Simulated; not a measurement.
**Run report: Ge, single-point calculation**

- system: Ge (2 atoms in the cell)
- method: DFT PBEsol, scalar-relativistic, plane waves, PAW, no spin polarisation

The structure derives from an entry of the Crystallography Open Database. It belongs to a series of runs on one base structure; here: atom 1 (Ge) moved by (-0.200, +0.000) A along x and z. Figures and captions count atoms from 1; the log counts them from 0 in places.

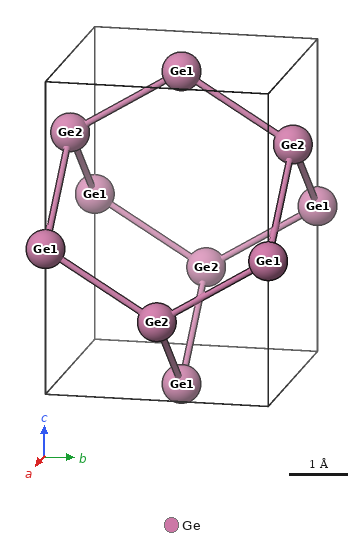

Figure 1. The input geometry (ball-and-stick view of the cell 2 times as large as that of the calculation, set on its symmetry axes, seen slightly off an axis; atoms are numbered from 1 in the order of the input). An atom can appear more than once, as a periodic image. Near neighbours in the periodic cell (some may lie outside the picture): Ge has 4 Ge at 2.34 to 2.57 Å.

Key numbers:

| quantity | value |
| --- | --- |
| outcome | converged |
| space group (tolerance 0.01 Å) | Imma (74) |
| electrons treated | 28 |
| free energy | −8506.7767 eV |
| Fermi energy | 8.650 eV |
| gap on the k-point mesh | none (metallic) |
| pressure | 1.93 GPa |
| largest force (length of the vector) | 2.114 eV/Å |
| hardware | 1 thread of Intel Xeon @ 2.50GHz (Skylake/Cascade Lake), 189 GiB of memory available, shared host |
| wall time | 45 s |
| peak memory | 0.55 GiB |

The input:
```yaml
crystal:
  lattice:
    - [0.0, 2.82877, 2.82877]
    - [2.82877, 0.0, 2.82877]
    - [2.82877, 2.82877, 0.0]
  atoms:
    - { symbol: Ge, position: [0.5353510536, 0.4646489464, 0.4646489464] }
    - { symbol: Ge, position: [0.75, 0.75, 0.75] }
basis:
  ecutwfc: 420
kpoints:
  mp_grid: { grid: [14, 14, 14] }
hamiltonian:
  xc: pbesol
scf:
  occupations: { method: gaussian, width: 0.15 }
output:
  forces: true
  stress: true
  eigenvalues: true
  write_density: true
  write_potential: true
  elf: true
  volumetric_format: npy
```

Launched with:
```bash
dft run input.yaml --threads 1 --pin off --max-ram 2560MiB --backend cpu --events-out ev --progress --plain --runs-dir out
```

Log:
```
Engine: dft, x86_64-unknown-linux-gnu
Pseudopotentials: kind: paw
Pseudopotential: Ge, paw, valence charge 14, recommended cutoff 420 eV (normal), Ge.paw
Functional definition: PBEsol
  exchange = pbesol_x
  correlation = pbesol_c
Crystal: 2 atoms, lattice volume = 45.271 Å³
Basis set: ecut = 420 eV, 893 PW (Γ), exchange–correlation on 54×54×54 points (8 copies of the dense FFT grid, shifted against one another)
Bands: 18, of which v1, the nominal top of the filled ones, is band 14 counted from 1 (13 counted from 0)
Symmetry: 8 space group operations
Space group: Imma (ITA 74), of the structure as read, at distance tolerance 3.6e-5 Å
k-points: 428 of 2744
Non-local potential: Ge, projectors of the file, l = 0: 2, l = 1: 2, l = 2: 3, l = 3: 1
PAW form: soft (Blöchl's): semilocal exchange-correlation on the pseudo side does not see the compensation charge
PAW frozen core: Ge, regenerated for the run's functional, and the local potential with it (the file was generated under x = pbe(κ = 0.804, μ = 0.2195149727645171), c = pbe(β = 0.06672455060314922))
PAW one-centre angular grid: Ge, 590 points (default); XC on 64 Gauss nodes
Initial density: superposition of atomic densities (neutral atoms: chi_scale 0, normalization atom), corrected by the library's trained network
Initial wavefunctions: pseudopotential atomic-orbital guess
Functional: x = pbesol(κ = 0.804, μ = 0.12345679012345678), c = pbesol(β = 0.046)
SCF iter   1: F=—  HF=-8506.778110 eV  |F-HF|=—  |Δ(HF+E_count)|=         —  Δρ=2.53e-3  dr2=3.08e-3  ethr=1.77e-3  ⟨swp⟩=5.3  Hψ=35653  notcnv=0
preconditioner: auto → Kerker (q_TF=auto, 2.518 Å⁻¹)  [metal: Δε(μ)=0.046 eV  Ē_g=23.386 eV  σ=0.150 eV  W_gap=0.17  n_scr=14 (ndim 8)  ℏωp=29.2 eV  f_vac=0.068  D(μ)=0.13/eV (n_scr^D=0)]
SCF iter   2: F=—  HF=-8506.776752 eV  |F-HF|=—  |Δ(HF+E_count)|=   1.36e-3  Δρ=1.80e-3  dr2=1.69e-3  ethr=1.10e-5  ⟨swp⟩=1.2  Hψ=11223  notcnv=0
SCF iter   3: F=—  HF=-8506.776873 eV  |F-HF|=—  |Δ(HF+E_count)|=   1.21e-4  Δρ=1.00e-3  dr2=2.25e-4  ethr=6.03e-6  ⟨swp⟩=2.0  Hψ=13703  notcnv=0
SCF iter   4: F=—  HF=-8506.776653 eV  |F-HF|=—  |Δ(HF+E_count)|=   2.21e-4  Δρ=3.14e-4  dr2=8.02e-5  ethr=8.03e-7  ⟨swp⟩=2.0  Hψ=13174  notcnv=0
SCF iter   5: F=—  HF=-8506.776680 eV  |F-HF|=—  |Δ(HF+E_count)|=   2.70e-5  Δρ=1.96e-4  dr2=1.46e-5  ethr=2.86e-7  ⟨swp⟩=3.0  Hψ=13716  notcnv=0
SCF iter   6: F=—  HF=-8506.776687 eV  |F-HF|=—  |Δ(HF+E_count)|=   6.82e-6  Δρ=2.24e-5  dr2=2.30e-7  ethr=5.20e-8  ⟨swp⟩=3.0  Hψ=13798  notcnv=0
SCF iter   7: F=-8506.776687 eV  HF=-8506.776687 eV  |F-HF|=3.38e-8  |Δ(HF+E_count)|=   3.47e-7  Δρ=9.83e-6  dr2=1.81e-8  ethr=3.57e-10  ⟨swp⟩=8.8  Hψ=53301  notcnv=0
SCF 1 converged in 7 iterations: F = -8506.776687 eV  dr2 = 1.81e-8
  greatest PAW one-centre occupation: 0.998 electrons in one spin orbital (limit 2), on the Ge atom at site 1 (counted from 0), in its partial waves of l = 2
```

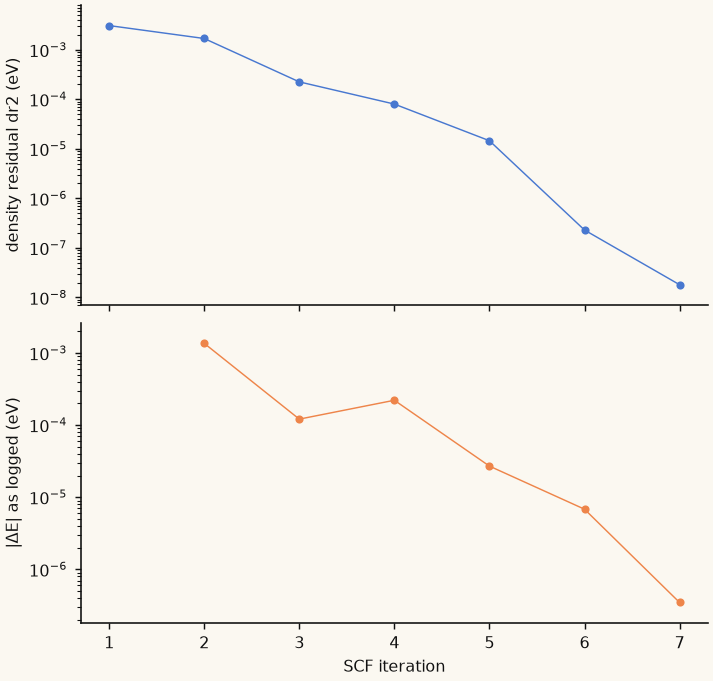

Figure 2. Convergence of the self-consistent field: density residual dr2 and size of the energy change against the SCF iteration. The residual falls at every step.

```
SCF converged after 7 iterations
Free energy (F): -8506.776687 eV
Harris-Foulkes:  -8506.776687 eV  (|F-HF|=3.38e-8)
Internal energy: -8506.775271 eV  (E = F + TS)
E sigma→0 (E₀):  -8506.775979 eV
Entropy (-TS):   -0.001416 eV (-0.708 meV/atom)
Fermi energy:    8.650127 eV
--- Per-component energies (eV) ---
  E_band       = -303.647637
  E_kinetic    = 223.427837
  E_local      = -4952.651233  (includes V_loc(G=0)·N_el)
  E_nonlocal   = 840.281815
  E_hartree    = 2170.591932
  E_xc         = -150.120619
  E_vxc        = -129.687347  (∫ρ·V_xc dr)
  E_paw        = -3958.019330  (= ΣΔE_a)
  E_vpaw       = -626.213992  (= ΣTr[D̂ρ^β])
  E_aug_tail   = 0.000515  (compensation charges beyond the density's cutoff)
  E_ewald      = -2682.122060
  E_core_change = 1.835872  (= ΣΔE_core)
  E_smearing   = -0.001416  (= −TS)
  E_closure    = -0.000000  (closes the sum)
  Σ components = -8506.776687   (vs F -8506.776687, Δ=0.00e0)
--- Forces (eV/Å), atoms counted from 1 ---
  atom   1  Ge     2.11366337    -0.00000000     0.00000000
  atom   2  Ge    -2.11366337     0.00000000     0.00000000
  max |Σ_I F_I| component: 6.94e-18 eV/Å
--- Stress (GPa, compression-positive) ---
        0.644486       0.000000      -0.000000
        0.000000       2.574889      -6.491146
       -0.000000      -6.491146       2.574889
  P = ⅓ Tr σ = 1.9314 GPa (19.314 kbar)
--- Band table (eV; the first three rows and the last of 428) ---
  k-point 0: bands = ["-16.4588", "-16.4473", "-16.3960", "-16.3795", "-16.3730", "-16.1963", "-16.1643", "-16.1579", "-16.1555", "-16.1468", "-4.4016", "7.5109", "8.4142", "8.5459", "9.3660", "10.2710", "10.8489", "11.6810"]
  k-point 1: bands = ["-16.4638", "-16.4499", "-16.4005", "-16.3732", "-16.3666", "-16.1992", "-16.1786", "-16.1546", "-16.1453", "-16.1426", "-4.3370", "6.6315", "8.1335", "9.0958", "9.2870", "10.5709", "11.0154", "11.8120"]
  k-point 2: bands = ["-16.4756", "-16.4557", "-16.4074", "-16.3594", "-16.3549", "-16.2060", "-16.1939", "-16.1503", "-16.1421", "-16.1259", "-4.1444", "5.2893", "7.7969", "8.6613", "9.6074", "11.0626", "11.6044", "12.3602"]
  k-point 427: bands = ["-16.5170", "-16.5004", "-16.3387", "-16.3379", "-16.2738", "-16.2683", "-16.2250", "-16.2243", "-16.0891", "-16.0747", "-0.9802", "0.1137", "4.1766", "5.0543", "11.6490", "12.7552", "13.1999", "14.1764"]
```

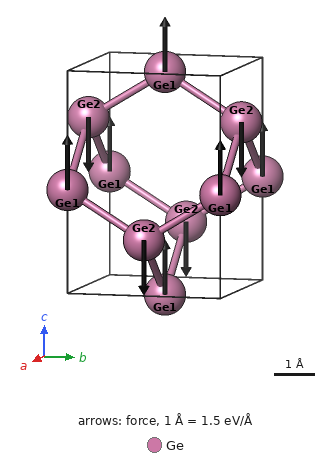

Figure 3. Forces on the atoms as black arrows (ball-and-stick view of the cell 2 times as large as that of the calculation, set on its symmetry axes, seen slightly off an axis; atoms are numbered from 1 in the order of the input). The largest act on Ge1, Ge2 (2.11 eV/Å). The geometry is not a stationary point of this energy.

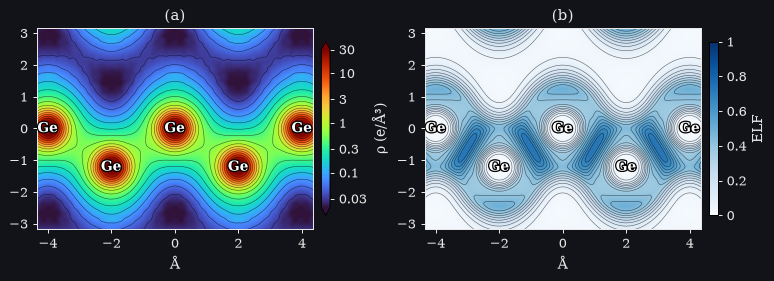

Figure 4. (a) valence electron density; (b) ELF on the (100) plane of the conventional cell. The section cuts through Ge sites. Away from the nuclei the density in this plane falls to 0.02 e/Å³ at its lowest. In a PAW calculation such maps are meaningful between the atoms, not at the nuclei.

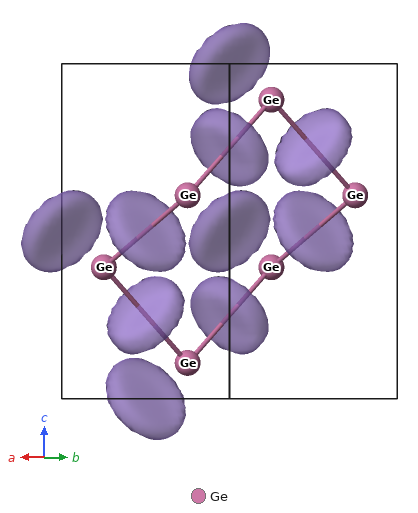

Figure 5. Isosurface of the electron localisation function at 0.6 (purple), seen along [110]. Core shells and regions of very low density are left out. Sticks mark near contacts. The outline is the cell set on symmetry axes. Profiles from the grid: Ge–Ge (2.34 Å): the ELF peaks at about 0.75 between the atoms, which marks a shared electron pair.
